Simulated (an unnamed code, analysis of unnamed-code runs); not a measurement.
# Li3VO4 (Pmn2_1): V_O (site 2), q = +1, part 2 of 2

Aim: the structure, spin and electronic states of V_O (site 2) in Li3VO4 (Pmn2_1) with charge +1. The model is a cell of 64 host atoms with 1 O taken out.

unnamed code; plane-wave PAW DFT, r2SCAN; relaxation and single points of a defect supercell at fixed charge in a uniform background.

So far: Set-up; Relaxing the atoms, r2SCAN.

## Step 3: Levels and charges at this geometry

Level of this step: plane-wave PAW DFT, r2SCAN; single point of a charged defect supercell on the structure relaxed with r2SCAN (unnamed code).

This run also reports how far each state near the gap is spread, and the spin density at the nuclei.

qp1_M1.point/input.yaml reads:

```yaml
crystal:
  checkpoint: "../qp1_M1.relax_smeared.run"
  host: checkpoint
total_charge: 1
basis:
  ecutwfc: 500
  xc_grid: 2
hamiltonian:
  xc: r2scan
kpoints:
  mp_grid: { grid: [1, 1, 1] }
magnetization:
  spin_polarized: true
  initial_magnetization: 1
  spin_locking: { lock_magnetization: hard }
scf:
  occupations: { method: fermi_dirac, width: 0.01 }
  max_iter: 100
output:
  forces: true
  eigenvalues: true
  charged_corrections:
    epsilon: [3.25, 3.13, 3.33]
    static_epsilon: [6.65, 6.29, 7.7]
    defect_position: [0.370267, 0.554611, 0.315656]
  eigenstates: { localisation: true }
  populations: true
  efg: {}
  band_densities: [{ bands: [v1, v1] }, { bands: [c1, c1] }]
  write_density: true
  write_potential: true
  volumetric_format: npy
checkpoint:
  read: "../qp1_M1.relax_smeared.run"
  write: "../qp1_M1.point.run"
  compress: false
  write_wavefunctions: false
  write_every: 100000
```

On the command line:

```bash
> dft run input.yaml --threads 4 --pin off --max-ram 7536MiB --backend cpu --events-out ev --progress --plain --runs-dir out
```

Numbers of over 12 decimals in the logs are rounded to 6 here.

Output:

```text
[...]
crystal.checkpoint: the structure is that of <dir>, a `relax` run, at its step 7: its result, under r2scan at a charge of 1 e; 63 atoms read, 0 with a starting moment; crystal.structure_sha256 for this input is
[...]
Crystal: 63 atoms, lattice volume = 669.959 Å³
Basis set: ecut = 500 eV, 16981 PW (Γ), exchange–correlation on 144×144×144 points (8 copies of the dense FFT grid, shifted against one another)
Bands: 244, of which v1, the nominal top of the filled ones, is band 181 counted from 1 (180 counted from 0)
Symmetry: 1 space group operations
[...]
k-points: 1
[...]
Stability of the state it starts from, as read at its close in the collinear treatment: not read, because the mixer in use, unlike msr1, does not test its closes by its own steps (another_mixer); its run was given moments
Starting moments: Σ|m| = 1 μB on 63 of 63 sites; this step starts from the density that it was given
[...]
SCF iter   1: F=—  HF=-45968.919465 eV  |F-HF|=—  |Δ(HF+E_count)|=         —  Δρ=8.09e-7 (↑8.05e-7 ↓8.09e-7)  dr2=1.72e-8  dr2_τ=2.46e-10  dr2_m=1.08e-11  M=1.000 μB ∫|m|=1.249 μB  β_m=1.20  ethr=1.50e-11  ⟨swp⟩=3.5  Hψ=1191  notcnv=0
[...]
SCF iter   2: F=-45968.919465 eV  HF=-45968.919465 eV  |F-HF|=6.04e-10  |Δ(HF+E_count)|=  4.66e-10  Δρ=3.67e-7 (↑3.65e-7 ↓3.67e-7)  dr2=3.47e-9  dr2_τ=9.54e-11  dr2_m=1.81e-12  M=1.000 μB ∫|m|=1.249 μB  ethr=4.76e-12  ⟨swp⟩=6.0  Hψ=1828  notcnv=0
SCF 1 converged in 2 iterations: F = -45968.919465 eV  dr2 = 3.47e-9
[...]
this state was not tested for a lower state beside it, because the mixer in use, unlike msr1, does not test its closes by its own steps (another_mixer; see scf.mixing.algorithm and scf.lower_state_search)
SCF converged after 2 iterations
Magnetization: 1.0000 μB (181.0000 up, 180.0000 down)
Absolute magnetization: 1.2502 μB (∫|ρ↑−ρ↓|, with the PAW one-centre terms)
[...]
Per-site moments (μB) at R_I (Å): [(3.357107010713704e-5, 0.800640), (-8.97884119471783e-5, 0.799169), (-0.000135368, 0.801715), [... 60 left out ...]
Free energy (F): -45968.919465 eV
[...]
Internal energy: -45968.919465 eV  (E = F + TS)
E sigma→0 (E₀):  -45968.919465 eV
Fermi energy:    5.262774 (↑ 5.388114, ↓ 4.491230) eV
[...]
--- Forces (eV/Å), atoms counted from 1 ---
  atom   1  Li    -0.00037612    -0.00032527     0.00003038
  atom   2  Li    -0.00008220     0.00002120    -0.00004196
  [... 2 atoms left out ...]
  atom   5  Li     0.00049721    -0.00148036    -0.00030580
  [... 4 atoms left out ...]
  atom  10  Li    -0.00046718    -0.00160631    -0.00040113
  [... 6 atoms left out ...]
  atom  17  Li    -0.00020531    -0.00155925     0.00050012
  [... 2 atoms left out ...]
  atom  20  Li     0.00001569     0.00243922    -0.00037190
  [... 9 atoms left out ...]
  atom  30  V     -0.00117058     0.00120503    -0.00233484
  [... 6 atoms left out ...]
  atom  37  O     -0.00022333    -0.00029636     0.00113920
  atom  38  O      0.00028608    -0.00002936     0.00096263
  [... 6 atoms left out ...]
  atom  45  O     -0.00003615    -0.00039965     0.00022343
  [... 4 atoms left out ...]
  atom  50  O      0.00076743    -0.00080708     0.00050671
  [... 11 atoms left out ...]
  atom  62  O      0.00021924     0.00023277     0.00044449
  [... 1 atom left out ...]
  max |Σ_I F_I| component: 1.01e-3 eV/Å
--- PAW observables at the nuclei: V_zz in 10²¹ V/m², potentials from the cell's mean, atoms counted from 1 ---
  [... 8 lines on atoms farther from the defect left out ...]
  atom   5  Li V_zz =    +0.376328   η = 0.1538   by run symmetry: allowed
            electrostatic potential = -168.286976 V   contact ρ = 94.235423 e/Å³   contact ρ_s (e/Å³): all electrons +0.000644, valence +0.000530
  [... 8 lines on atoms farther from the defect left out ...]
  atom  10  Li V_zz =    +0.376298   η = 0.1541   by run symmetry: allowed
[...]
atom  17  Li V_zz =    -0.095946   η = 0.6664   by run symmetry: allowed
[...]
atom  20  Li V_zz =    +0.278245   η = 0.6004   by run symmetry: allowed
[...]
atom  30  V  V_zz =   +12.569826   η = 0.1606   by run symmetry: allowed
[...]
atom  37  O  V_zz =    +2.137945   η = 0.2489   by run symmetry: allowed
[...]
atom  38  O  V_zz =    +2.137936   η = 0.2491   by run symmetry: allowed
[...]
atom  45  O  V_zz =    +3.650522   η = 0.5421   by run symmetry: allowed
[...]
atom  50  O  V_zz =    +3.650688   η = 0.5417   by run symmetry: allowed
[...]
atom  62  O  V_zz =    +3.806055   η = 0.6893   by run symmetry: allowed
[...]
F Makov-Payne    = n/a  (the rows are of the electrons' constant alone; dft place-levels tells what screens the charge)
[...]
--- Band table (eV) ---
[...]
--- Löwdin populations: 63 sites ---
  site symbol       q [e]    m [muB]
     0     Li      2.2465     0.0001
     1     Li      2.2476     0.0013
  [... 2 atoms left out ...]
     4     Li      2.2346     0.0141
  [... 4 atoms left out ...]
     9     Li      2.2346     0.0141
  [... 6 atoms left out ...]
    16     Li      2.2505     0.0045
  [... 2 atoms left out ...]
    19     Li      2.2345     0.0077
  [... 9 atoms left out ...]
    29      V     11.7362     0.9798
  [... 6 atoms left out ...]
    36      O      6.8687     0.0044
    37      O      6.8687     0.0044
  [... 6 atoms left out ...]
    44      O      6.8177    -0.0291
  [... 4 atoms left out ...]
    49      O      6.8176    -0.0291
  [... 11 atoms left out ...]
    61      O      6.8122    -0.0351
  [... 1 atom left out ...]
  spilling = 0.005770 (of n_electrons = 361.000000)
--- Band densities, each state counted as filled ---
  window                                       electrons  max residual (eV)  cut levels
  bands: [v1, v1]                    1.000000 + 1.000000             3.7e-5           0
  bands: [c1, c1]                    1.000000 + 1.000000             3.7e-5           0
```

The job ended after 21 s (4 threads of Intel Xeon Platinum 8488C (Sapphire Rapids), shared host; peak memory 1.7 GiB).

From eigenstates.tsv, first k-point; energies on the run's zero. The participation number counts the atoms that a state is spread over, of 63; bands count from 0.

```tsv
spin	band	energy (eV)	occupation	participation	largest share on	share
down	174	2.497	1.00	18.7	O42	0.10
down	175	2.535	1.00	26.5	O55	0.06
down	176	2.542	1.00	22.3	O53	0.09
down	177	2.598	1.00	21.6	O46	0.08
down	178	2.618	1.00	16.3	O53	0.15
down	179	2.627	1.00	17.3	O46	0.13
down	180	6.352	0.00	2.5	V30	0.63
down	181	6.938	0.00	1.8	V30	0.73
down	182	6.978	0.00	2.0	V30	0.69
down	183	7.157	0.00	4.1	V31	0.46
down	184	7.159	0.00	4.7	V31	0.43
up	175	2.531	1.00	26.4	O34	0.06
up	176	2.541	1.00	23.0	O53	0.09
up	177	2.597	1.00	21.5	O46	0.08
up	178	2.616	1.00	16.2	O53	0.15
up	179	2.626	1.00	17.4	O46	0.13
up	180	4.174	1.00	2.0	V30	0.70
up	181	6.603	0.00	1.9	V30	0.72
up	182	6.643	0.00	1.9	V30	0.71
up	183	7.149	0.00	7.5	V31	0.27
up	184	7.156	0.00	4.8	V31	0.42
up	185	7.180	0.00	6.8	V31	0.33
```

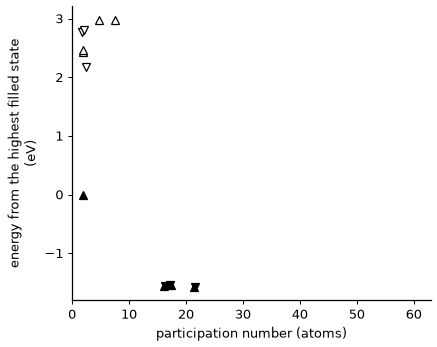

States next to the filling edge at the first k-point: energy against spread. Filled marks are occupied, open marks empty; triangles up and down are the spins.

Under r2SCAN at the zone centre alone, the highest filled state is spin up, spread over 2 of 63 atoms, and the lowest empty one, 2.18 eV above it, is spin down, spread over 2 of 63 atoms.

Löwdin populations of the atoms near the centre, and their excess over far atoms of the same element, which can also hold differences between inequivalent host sites (the log counts sites from 0):

```tsv
atom	distance from the centre (Å)	electrons	excess
V30	1.93	11.736	0.166
Li5	2.30	2.235	-0.011
Li10	2.31	2.235	-0.011
Li20	2.55	2.235	-0.011
O62	2.80	6.812	-0.035
O45	2.86	6.818	-0.029
O50	2.87	6.818	-0.029
Li17	3.05	2.251	0.005
```

The largest moments in the atoms' spheres: V30 0.49, O62 -0.04, O50 -0.03, O45 -0.03, O61 0.00, O38 0.00 μB.

Contact couplings A = (2/3) μ0 ge μB gN μN ρs / (2S h), for each element's most abundant magnetic isotope:

```tsv
atom	isotope	distance from the centre (Å)	contact spin density (e/Å³)	A (MHz)
V30	51V	1.93	6.36	1109.7
O61	17O	3.15	0.0788	-7.1
V31	51V	4.68	0.0310	5.4
O41	17O	3.16	0.0387	-3.5
O33	17O	3.16	0.0387	-3.5
O38	17O	3.15	0.0355	-3.2
O37	17O	3.13	0.0355	-3.2
O62	17O	2.80	-0.0309	2.8
O50	17O	2.87	-0.0258	2.3
O45	17O	2.86	-0.0257	2.3
```

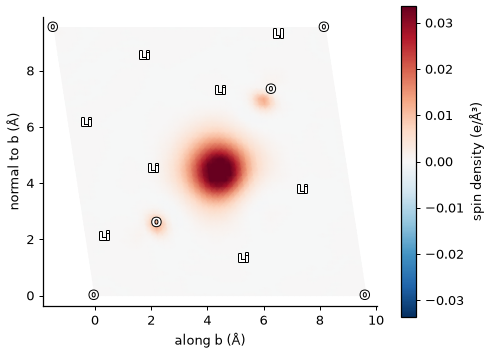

Spin density in the bc plane at fractional x = 0.370, through the centre, with atoms of Li and O within 0.45 Å of it.

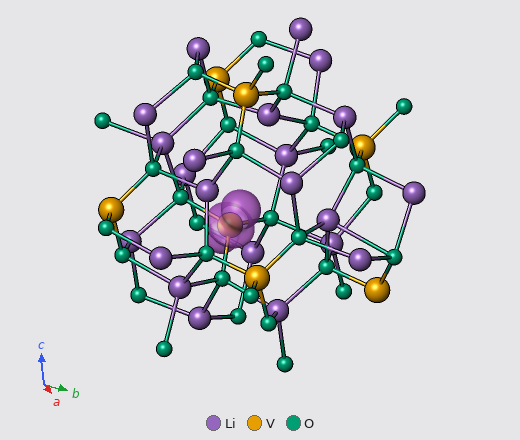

Surface of spin density = 0.1 e/Å³, which holds about 50 % of the integral of its size. Atoms within 5.5 Å of the centre are drawn.

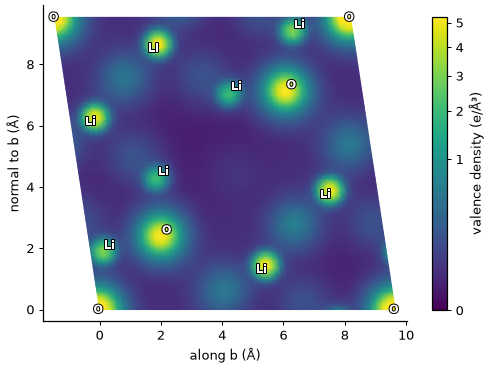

Valence density in the bc plane at fractional x = 0.370, through the centre, with atoms of Li and O within 0.45 Å of it. It is the smooth field of the valence electrons, not physical close to the nuclei. The colour scale is stretched toward low values.

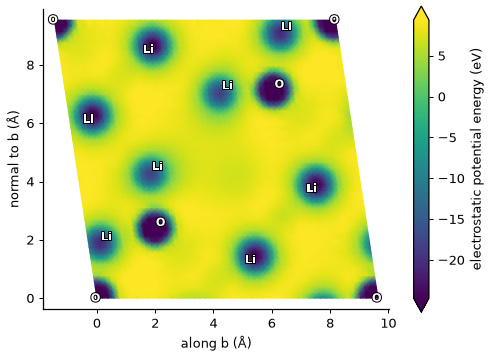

Electrostatic potential energy in the bc plane at fractional x = 0.370, through the centre, with atoms of Li and O within 0.45 Å of it. With pseudopotentials it is smooth inside the atoms' cores, unlike the true potential.

From the caveats of place-levels on the r2SCAN run of this state at the zone centre alone, each cut to its opening words:

- charge +1 (1 μB): its only k-point is the zone centre, where a defect's energies can be off by tenths of an eV or more
- charge +1 (1 μB): the far atoms show a dipole or second moment of the defect's charge, for which the correction takes or leaves out 0.066 eV: further moments aren't read, and [...]
- charge +1 (1 μB): flagged: stability check not made

## Step 4: Summary of results

```yaml
charge: +1
total_moment: 1.00 μB, locked in the input
energy_gained_in_the_first_finished_relaxation_of_this_state_as_set_up: 4.07 eV, from the randomly displaced start
largest_displacement_from_the_ideal_sites: 0.57 Å
atoms_nearest_to_the_centre: V 1.93, Li 2.30, Li 2.31, Li 2.55, O 2.80, O 2.86, O 2.87 Å
highest_filled_state_at_the_first_k_point: spin up, spread over 2 of 63 atoms
lowest_empty_state_at_the_first_k_point: 2.18 eV above it, spin down, spread over 2 of 63 atoms
largest_contact_hyperfine_coupling: 1110 MHz (51V, V30)
```

**Reading.** At charge +1 the cell relaxes by 4.07 eV from its start (a figure that depends in part on that start) in its first finished relaxation; after the last one (r2SCAN) atoms stand up to 0.57 Å from the ideal sites; at the first k-point the highest filled state is spread over 2 of 63 atoms and the lowest empty one lies 2.18 eV above it. place-levels (r2SCAN) holds charge +1 at 1 μB. The energy fell by 4.066 eV from the randomly displaced start; against the sites as typed, Li20 ends farthest off, by 0.57 Å, once the mean shift is taken out. Against a neutral run at the same places, place-levels reads the difference in charge as narrow (1.23 Å where it is widest against the cell, wide from 1.26 Å); the carrier so read can be that of either run. Keep in mind: sampling at the zone centre alone can move energies of charged and open-shell states by tenths of an eV or more in cells of this size; r2SCAN makes the gap too small and tends to spread out bound carriers.

[Logs are printed without paths, hosts, clocks, repeated set-up lines and the standing remarks that a program may print on its own settings, such as how far it seeks lower states.]

[Hosts, paths, dates, database ids (printed as entryN), source tags and the programs' standing remarks are cut or masked in the printed files.]

[A defect's name tells the site on which it was built; relaxed atoms can leave that site.]

[For some hosts the program warned that the k-mesh of the response run may be too coarse for force constants and the static dielectric constant; such warnings are not shown here.]
